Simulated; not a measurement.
# BN: a line through an energy map

How does the energy of BN (R3m, No. 160; 2 atoms in the cell) vary with lattice constant a (and b), at lattice constant c = 10.78 Å?

Method: DFT PBE+D3(BJ), scalar-relativistic, plane waves, PAW.

17 further runs of the same task are left out: 17 set aside as unsound or not needed.

### 1 The structure to begin with

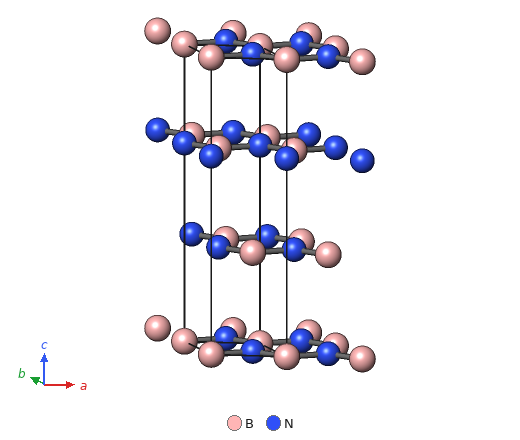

Start, viewed slightly off an axis; boron pink, nitrogen blue. 2×2×1 cells are drawn. Atoms on the faces are drawn again on the opposite ones. The cell drawn here is the conventional one.

Coordinates:

```xyz
2
Lattice="1.2528 0.7233 3.2956 -1.2528 0.7233 3.2956 0.0000 -1.4466 3.2956" Properties=species:S:1:pos:R:3 pbc="T T T"
B     0.0000    0.0000    9.8837
N     0.0000    0.0000    3.2897
```

It goes back to an entry of the Materials Project, which need not be the stable form.

It is the result of an earlier relaxation at this level (volume 8.96 Å³/atom; gap on the mesh: 4.24 eV).

### 2 The scan

The energy is mapped over the lattice constants a and c of the conventional cell.

First coordinate, lattice constant a (and b): 7 values from 2.430 to 2.581 Å. Second coordinate, lattice constant c: 7 values from 9.00 to 10.78 Å.

Nothing else is relaxed (fractional coordinates fixed). Energies count from the relaxed crystal. Points are written as (first, second).

### 3 Point (2.430 Å, 10.78 Å)

Contents of input.yaml:

```yaml
crystal:
  lattice:
    - [1.21525, 0.7016249146, 3.5921666667]
    - [-1.21525, 0.7016249146, 3.5921666667]
    - [0.0, -1.4032498293, 3.5921666667]
  atoms:
    - { symbol: B, position: [0.9996948958, 0.9996948958, 0.9996948958] }
    - { symbol: "N", position: [0.3327381042, 0.3327381042, 0.3327381042] }
basis:
  ecutwfc: 520.0
kpoints:
  mp_grid: { grid: [12, 12, 12] }
hamiltonian:
  xc: pbe
  pseudopotentials: { kind: paw, paw: { folder: soft_1 } }
  dispersion: d3bj
scf:
  occupations: { method: gaussian, width: 0.05 }
output:
  forces: true
  stress: true
  eigenvalues: true
```

The run is started by

```
$ dft run input.yaml --threads 1 --pin off --max-ram 2048MiB --backend cpu --events-out ev --progress --plain --runs-dir out
```

The log of the run, shortened:

```text
Warning: RAYON_NUM_THREADS=1 ignored (pool sized by the plan → 1); use --threads N
[...]
Pseudopotentials: kind: paw
Pseudopotential: B, paw, valence charge 3, recommended cutoff 420 eV (normal), <dir>
Pseudopotential: N, paw, valence charge 5, recommended cutoff 420 eV (normal), <dir>
Functional definition: PBE
[...]
Crystal: 2 atoms, lattice volume = 18.377 Å³
Basis set: ecut = 520 eV, 505 PW (Γ), FFT grids on a1−a3, a2−a3, a3, exchange–correlation on 40×40×60 points (8 copies of the dense FFT grid, shifted against one another)
Bands: 8, of which v1, the nominal top of the filled ones, is band 4 counted from 1 (3 counted from 0)
Symmetry: 6 space group operations
Space group: R3m (ITA 160), of the structure as read, at distance tolerance 2.6e-5 Å
k-points: 189 of 1728 (time reversal used)
[...]
SCF iter   1: F=—  HF=-544.273223 eV  |F-HF|=—  |Δ(HF+E_count)|=         —  Δρ=1.58e-1  dr2=4.55e0  ethr=3.10e-3  ⟨swp⟩=4.7  Hψ=10409  notcnv=0
[...]
SCF iter   8: F=-542.567379 eV  HF=-542.567379 eV  |F-HF|=1.71e-10  |Δ(HF+E_count)|=   1.63e-9  Δρ=1.70e-6  dr2=3.57e-10  ethr=3.98e-10  ⟨swp⟩=2.0  Hψ=5093  notcnv=0
[...]
SCF converged after 8 iterations
Free energy (F): -542.567379 eV
[...]
E sigma→0 (E₀):  -542.567379 eV
Fermi energy:    6.732346 eV
[...]
--- Forces (eV/Å), atoms counted from 1 ---
  atom   1  B      0.00000000     0.00000000    -0.02746001
  atom   2  N      0.00000000    -0.00000000     0.02750390
[...]
--- Stress (GPa, compression-positive) ---
       35.066896       0.000000       0.000000
        0.000000      35.066896       0.000000
        0.000000       0.000000      -1.784141
  P = ⅓ Tr σ = 22.7832 GPa (227.832 kbar)
--- Band table (eV; the first three rows and the last of 189) ---
  k-point 0: bands = ["-13.8155", "-0.5450", "3.2469", "3.2469", "9.2391", "16.8685", "16.8685", "18.4367"]
[...]
```

Wall time 3.7 s (1 thread of Intel Xeon Platinum 8375C at 2.90GHz (Ice Lake), shared host); peak memory 0.39 GiB.

On the map this point reads 65 meV/atom.

### 4 The run at (2.455 Å, 10.78 Å)

input.yaml, as its differences from that of step 3:

```diff
@@ -2,5 +2,5 @@
   lattice:
-    - [1.21525, 0.7016249146, 3.5921666667]
-    - [-1.21525, 0.7016249146, 3.5921666667]
-    - [0.0, -1.4032498293, 3.5921666667]
+    - [1.22775, 0.708841793, 3.5921666667]
+    - [-1.22775, 0.708841793, 3.5921666667]
+    - [0.0, -1.417683586, 3.5921666667]
   atoms:
```

The run is started by

```
$ dft run input.yaml --threads 1 --pin off --max-ram 2048MiB --backend cpu --events-out ev --progress --plain --runs-dir out
```

The log of the run, shortened:

```text
Warning: RAYON_NUM_THREADS=1 ignored (pool sized by the plan → 1); use --threads N
[...]
[... 4 set-up lines as earlier in the session ...]
[...]
Crystal: 2 atoms, lattice volume = 18.757 Å³
Basis set: ecut = 520 eV, 529 PW (Γ), FFT grids on a1−a3, a2−a3, a3, exchange–correlation on 40×40×60 points (8 copies of the dense FFT grid, shifted against one another)
Bands: 8, of which v1, the nominal top of the filled ones, is band 4 counted from 1 (3 counted from 0)
[... 1 set-up line as earlier in the session ...]
Space group: R3m (ITA 160), of the structure as read, at distance tolerance 2.7e-5 Å
k-points: 189 of 1728 (time reversal used)
[...]
SCF iter   1: F=—  HF=-544.221010 eV  |F-HF|=—  |Δ(HF+E_count)|=         —  Δρ=1.52e-1  dr2=4.31e0  ethr=3.10e-3  ⟨swp⟩=4.7  Hψ=10385  notcnv=0
[...]
SCF iter   8: F=-542.635117 eV  HF=-542.635117 eV  |F-HF|=1.27e-10  |Δ(HF+E_count)|=  1.96e-10  Δρ=1.57e-6  dr2=3.20e-10  ethr=2.80e-10  ⟨swp⟩=2.0  Hψ=5018  notcnv=0
[...]
SCF converged after 8 iterations
Free energy (F): -542.635117 eV
[...]
E sigma→0 (E₀):  -542.635117 eV
Fermi energy:    6.523601 eV
[...]
--- Forces (eV/Å), atoms counted from 1 ---
  atom   1  B      0.00000000     0.00000000    -0.02763650
  atom   2  N      0.00000000    -0.00000000     0.02767808
[...]
--- Stress (GPa, compression-positive) ---
       22.293245       0.000000      -0.000000
        0.000000      22.293245      -0.000000
       -0.000000      -0.000000      -1.685404
  P = ⅓ Tr σ = 14.3004 GPa (143.004 kbar)
--- Band table (eV; the first three rows and the last of 189) ---
  k-point 0: bands = ["-13.8078", "-0.5449", "3.0270", "3.0270", "9.0864", "16.4230", "16.4230", "17.8982"]
[...]
```

It took 4.1 s on 1 thread of Intel Xeon Platinum 8375C at 2.90GHz (Ice Lake), shared host; peak memory 0.39 GiB.

That is 31 meV/atom from the zero.

### 5 The run at (2.506 Å, 10.78 Å)

input.yaml, as its differences from that of step 4:

```diff
@@ -2,5 +2,5 @@
   lattice:
-    - [1.22775, 0.708841793, 3.5921666667]
-    - [-1.22775, 0.708841793, 3.5921666667]
-    - [0.0, -1.417683586, 3.5921666667]
+    - [1.2528150304, 0.723313095, 3.5921666667]
+    - [-1.2528150304, 0.723313095, 3.5921666667]
+    - [0.0, -1.4466261901, 3.5921666667]
   atoms:
```

The run is started by

```
$ dft run input.yaml --threads 1 --pin off --max-ram 2048MiB --backend cpu --events-out ev --progress --plain --runs-dir out
```

The log of the run, shortened:

```text
[...]
SCF converged after 8 iterations
Free energy (F): -542.687539 eV
[...]
E sigma→0 (E₀):  -542.687539 eV
Fermi energy:    6.120188 eV
[...]
--- Forces (eV/Å), atoms counted from 1 ---
  atom   1  B      0.00000000     0.00000000    -0.02719030
  atom   2  N      0.00000000    -0.00000000     0.02723671
[...]
--- Stress (GPa, compression-positive) ---
        0.217132       0.000000       0.000000
        0.000000       0.217132       0.000000
        0.000000       0.000000      -1.501828
  P = ⅓ Tr σ = -0.3559 GPa (-3.559 kbar)
--- Band table (eV; the first three rows and the last of 189) ---
  k-point 0: bands = ["-13.7893", "-0.5476", "2.6106", "2.6106", "8.7739", "15.5655", "15.5655", "16.8605"]
[...]
```

It took 3.6 s on 1 thread of Intel Xeon Platinum 8375C at 2.90GHz (Ice Lake), shared host; peak memory 0.39 GiB.

On the map this point reads 4.6 meV/atom.

### 6 The run at (2.531 Å, 10.78 Å)

input.yaml, as its differences from that of step 5:

```diff
@@ -2,5 +2,5 @@
   lattice:
-    - [1.2528150304, 0.723313095, 3.5921666667]
-    - [-1.2528150304, 0.723313095, 3.5921666667]
-    - [0.0, -1.4466261901, 3.5921666667]
+    - [1.26535, 0.7305501631, 3.5921666667]
+    - [-1.26535, 0.7305501631, 3.5921666667]
+    - [0.0, -1.4611003263, 3.5921666667]
   atoms:
```

The run is started by

```
$ dft run input.yaml --threads 1 --pin off --max-ram 2048MiB --backend cpu --events-out ev --progress --plain --runs-dir out
```

The log of the run, shortened:

```text
[...]
SCF converged after 7 iterations
Free energy (F): -542.676201 eV
[...]
E sigma→0 (E₀):  -542.676201 eV
Fermi energy:    5.925654 eV
[...]
--- Forces (eV/Å), atoms counted from 1 ---
  atom   1  B      0.00000000     0.00000000    -0.02665304
  atom   2  N      0.00000000    -0.00000000     0.02650652
[...]
--- Stress (GPa, compression-positive) ---
       -9.293197       0.000000       0.000000
        0.000000      -9.293197      -0.000000
        0.000000      -0.000000      -1.419162
  P = ⅓ Tr σ = -6.6685 GPa (-66.685 kbar)
--- Band table (eV; the first three rows and the last of 189) ---
  k-point 0: bands = ["-13.7788", "-0.5504", "2.4140", "2.4140", "8.6129", "15.1538", "15.1538", "16.3618"]
[...]
```

Wall time 4.3 s (1 thread of Intel Xeon Platinum 8375C at 2.90GHz (Ice Lake), shared host); peak memory 0.39 GiB.

On the map this point reads 10 meV/atom.

### 7 The run at (2.556 Å, 10.78 Å)

input.yaml, as its differences from that of step 6:

```diff
@@ -2,5 +2,5 @@
   lattice:
-    - [1.26535, 0.7305501631, 3.5921666667]
-    - [-1.26535, 0.7305501631, 3.5921666667]
-    - [0.0, -1.4611003263, 3.5921666667]
+    - [1.27785, 0.7377670415, 3.5921666667]
+    - [-1.27785, 0.7377670415, 3.5921666667]
+    - [0.0, -1.475534083, 3.5921666667]
   atoms:
```

The run is started by

```
$ dft run input.yaml --threads 1 --pin off --max-ram 2048MiB --backend cpu --events-out ev --progress --plain --runs-dir out
```

The log of the run, shortened:

```text
Warning: RAYON_NUM_THREADS=1 ignored (pool sized by the plan → 1); use --threads N
[...]
[... 4 set-up lines as earlier in the session ...]
[...]
Crystal: 2 atoms, lattice volume = 20.319 Å³
Basis set: ecut = 520 eV, 547 PW (Γ), FFT grids on a1−a3, a2−a3, a3, exchange–correlation on 40×40×60 points (8 copies of the dense FFT grid, shifted against one another)
Bands: 8, of which v1, the nominal top of the filled ones, is band 4 counted from 1 (3 counted from 0)
[... 2 set-up lines as earlier in the session ...]
k-points: 189 of 1728 (time reversal used)
[...]
SCF iter   1: F=—  HF=-543.828058 eV  |F-HF|=—  |Δ(HF+E_count)|=         —  Δρ=1.30e-1  dr2=3.50e0  ethr=3.10e-3  ⟨swp⟩=4.4  Hψ=10258  notcnv=0
[...]
SCF iter   7: F=-542.642460 eV  HF=-542.642460 eV  |F-HF|=5.46e-9  |Δ(HF+E_count)|=   3.64e-7  Δρ=1.16e-5  dr2=1.91e-8  ethr=1.25e-9  ⟨swp⟩=6.5  Hψ=8382  notcnv=0
[...]
SCF converged after 7 iterations
Free energy (F): -542.642460 eV
[...]
E sigma→0 (E₀):  -542.642460 eV
Fermi energy:    5.736242 eV
[...]
--- Forces (eV/Å), atoms counted from 1 ---
  atom   1  B      0.00000000    -0.00000000    -0.02583794
  atom   2  N      0.00000000     0.00000000     0.02571704
[...]
--- Stress (GPa, compression-positive) ---
      -17.877217       0.000000       0.000000
        0.000000     -17.877217       0.000000
        0.000000       0.000000      -1.343803
  P = ⅓ Tr σ = -12.3661 GPa (-123.661 kbar)
--- Band table (eV; the first three rows and the last of 189) ---
  k-point 0: bands = ["-13.7678", "-0.5541", "2.2251", "2.2251", "8.4484", "14.7538", "14.7538", "15.8777"]
[...]
```

It took 3.7 s on 1 thread of Intel Xeon Platinum 8375C at 2.90GHz (Ice Lake), shared host; peak memory 0.39 GiB.

That is 27 meV/atom from the zero.

### 8 Changing settings: occupations.method tetrahedron, width left out

input.yaml, as its differences from that of step 7:

```diff
@@ -17,6 +17,6 @@
 scf:
-  occupations: { method: gaussian, width: 0.05 }
+  occupations: { method: tetrahedron }
 output:
   forces: true
+  eigenvalues: true
   stress: true
-  eigenvalues: true
```

The run is started by

```
$ dft run input.yaml --threads 1 --pin off --max-ram 2048MiB --backend cpu --events-out ev --progress --plain --runs-dir out
```

The log of the run, shortened:

```text
Warning: output.forces, output.stress, relax.cell or npt_langevin: where a Kohn–Sham band that disperses or a degenerate level is filled in part under the method tetrahedron, the forces or the stress that this run publishes need not agree with its energy (scf.occupations.method in the [...]
Warning: RAYON_NUM_THREADS=1 ignored (pool sized by the plan → 1); use --threads N
[...]
[... 4 set-up lines as earlier in the session ...]
[...]
Crystal: 2 atoms, lattice volume = 20.319 Å³
Basis set: ecut = 520 eV, 547 PW (Γ), FFT grids on a1−a3, a2−a3, a3, exchange–correlation on 40×40×60 points (8 copies of the dense FFT grid, shifted against one another)
Bands: 8, of which v1, the nominal top of the filled ones, is band 4 counted from 1 (3 counted from 0)
[... 2 set-up lines as earlier in the session ...]
[...]
SCF iter   1: F=—  HF=-543.828058 eV  |F-HF|=—  |Δ(HF+E_count)|=         —  Δρ=1.30e-1  dr2=3.50e0  ethr=3.10e-3  ⟨swp⟩=4.9  Hψ=10460  notcnv=0
[...]
SCF iter   7: F=-542.642460 eV  HF=-542.642460 eV  |F-HF|=5.44e-9  |Δ(HF+E_count)|=   3.64e-7  Δρ=1.16e-5  dr2=1.90e-8  ethr=1.25e-9  ⟨swp⟩=5.0  Hψ=4887  notcnv=0
[...]
SCF converged after 7 iterations
Stability not checked: this state was not tested for a lower state beside it, because cold or Methfessel-Paxton smearing, or corrected tetrahedra, fill the levels in a way that the test cannot read (fill_not_monotonic; see scf.lower_state_search)
Free energy (F): -542.642460 eV
[...]
E sigma→0 (E₀):  -542.642460 eV
Fermi energy:    3.599962 eV
[...]
--- Forces (eV/Å), atoms counted from 1 ---
  atom   1  B      0.00000000    -0.00000000    -0.02583802
  atom   2  N      0.00000000     0.00000000     0.02571679
[...]
--- Stress (GPa, compression-positive) ---
      -17.877219      -0.000000       0.000000
        0.000000     -17.877219       0.000000
        0.000000       0.000000      -1.343804
  P = ⅓ Tr σ = -12.3661 GPa (-123.661 kbar)
--- Band table (eV; the first three rows and the last of 189) ---
  k-point 0: bands = ["-13.7678", "-0.5541", "2.2251", "2.2251", "8.4484", "14.7538", "14.7538", "15.8777"]
[...]
```

Run time: 3.4 s. Hardware: 1 thread of Intel Xeon Platinum 8375C at 2.90GHz (Ice Lake), shared host; peak memory 0.39 GiB.

```csv
run,ending,energy change,pressure (GPa),gap (eV),force (eV/Å),cycles,time
step 7,converged,0,-12.4,4.27,0.03,7,3.7 s
variant,converged,0.0 meV/atom (σ→0),-12.4,4.27,0.03,7,3.4 s
```

The changed input (smearing) leaves the energy the same to the digits printed.

### 9 Point (2.581 Å, 10.78 Å)

input.yaml, as its differences from that of step 7:

```diff
@@ -2,5 +2,5 @@
   lattice:
-    - [1.27785, 0.7377670415, 3.5921666667]
-    - [-1.27785, 0.7377670415, 3.5921666667]
-    - [0.0, -1.475534083, 3.5921666667]
+    - [1.2904, 0.7450127873, 3.5921666667]
+    - [-1.2904, 0.7450127873, 3.5921666667]
+    - [0.0, -1.4900255747, 3.5921666667]
   atoms:
@@ -22 +22,5 @@
   eigenvalues: true
+  write_density: true
+  write_potential: true
+  elf: true
+  volumetric_format: npy
```

The run is started by

```
$ dft run input.yaml --threads 1 --pin off --max-ram 2048MiB --backend cpu --events-out ev --progress --plain --runs-dir out
```

The log of the run, shortened:

```text
[...]
SCF converged after 7 iterations
Free energy (F): -542.587774 eV
[...]
E sigma→0 (E₀):  -542.587774 eV
Fermi energy:    5.550472 eV
[...]
--- Forces (eV/Å), atoms counted from 1 ---
  atom   1  B     -0.00000000     0.00000000    -0.02481235
  atom   2  N      0.00000000    -0.00000000     0.02471540
[...]
--- Stress (GPa, compression-positive) ---
      -25.664122      -0.000000      -0.000000
       -0.000000     -25.664122      -0.000000
       -0.000000      -0.000000      -1.274553
  P = ⅓ Tr σ = -17.5343 GPa (-175.343 kbar)
--- Band table (eV; the first three rows and the last of 189) ---
  k-point 0: bands = ["-13.7562", "-0.5587", "2.0422", "2.0422", "8.2783", "14.3626", "14.3626", "15.4045"]
[...]
```

Wall time 5 s (1 thread of Intel Xeon Platinum 8375C at 2.90GHz (Ice Lake), shared host); peak memory 0.4 GiB.

Axes a, b and c in the maps are those of this run's conventional cell (a, b, c = 2.581, 2.581, 10.777 Å).

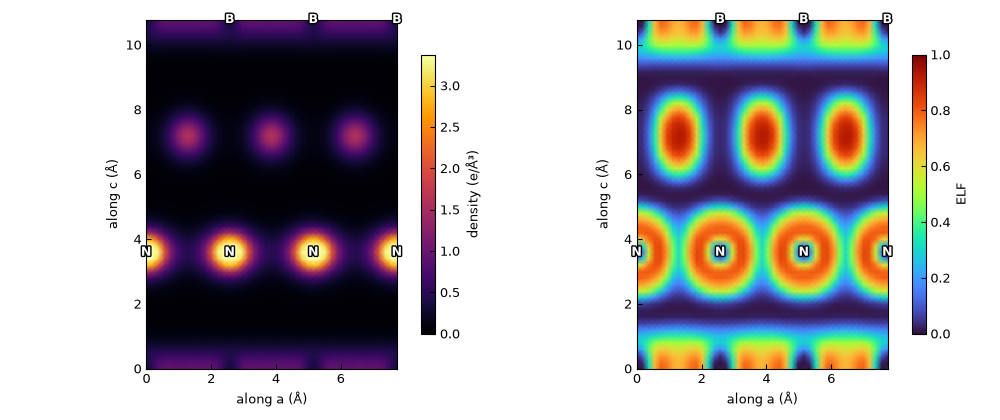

Density (left) and ELF (right) in a lattice plane of the grid's cell (edges 2.58 and 10.78 Å, at 0.000 of the third edge), which holds B and N. Only atoms in the plane are labelled. Both are smooth fields of the valence electrons: close to the nuclei they are not physical.

The highest ELF values outside the cores: 0.93 on the B–N line, 0.7 Å from B.

That is 55 meV/atom from the zero.

### 10 The line in numbers

```
lattice constant a (and b) (Å)  step  energy (meV/atom)  slope (meV/atom per Å)  pressure (GPa)  band gap on the k-mesh (eV)  largest force on an atom (eV/Å)
                         2.430     3                 65                   −1655            22.8                         4.56                            0.028
                         2.455     4                 31                   −1063            14.3                         4.51                            0.028
                         2.481     –                 11                    −515             6.6                         4.45                            0.028
                         2.506     5                4.6                     −11            −0.4                         4.39                            0.027
                         2.531     6                 10                     457            −6.7                         4.33                            0.027
                         2.556     7                 27                     887           −12.4                         4.27                            0.026
                         2.581     9                 55                    1286           −17.5                         4.21                            0.025
```

Energies count from the relaxed crystal. Rows without a step come from runs not printed here or follow by symmetry. Slopes come from the forces (and the stress, where the cell changes), not from differences of energies.

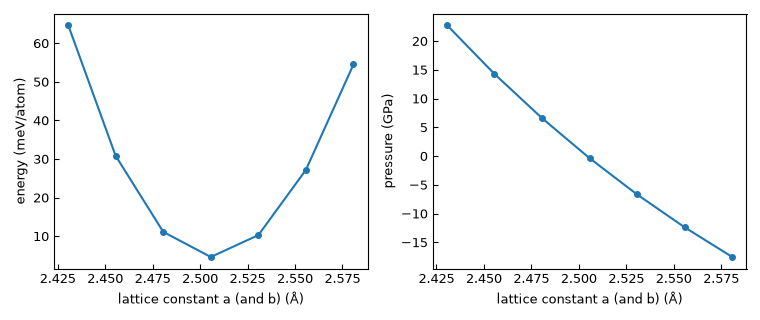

Energy and pressure along the line.

```csv
run,outcome
"step 8, run with occupations.method tetrahedron, width left out (against step 7)",0.0 meV/atom
```

What this shows: Along the line the energy is lowest at 2.506 Å, 4.6 meV/atom from the zero. The highest point computed, at 2.430 Å, lies 60 meV/atom above the lowest. This is one cut through a surface in two coordinates; the map's lowest point lies off it. With the other coordinates free, the energies away from the reference would be the same or lower.

These are semilocal Kohn-Sham gaps, which aren't the measured quantity. Such gaps usually fall short of the measured ones.
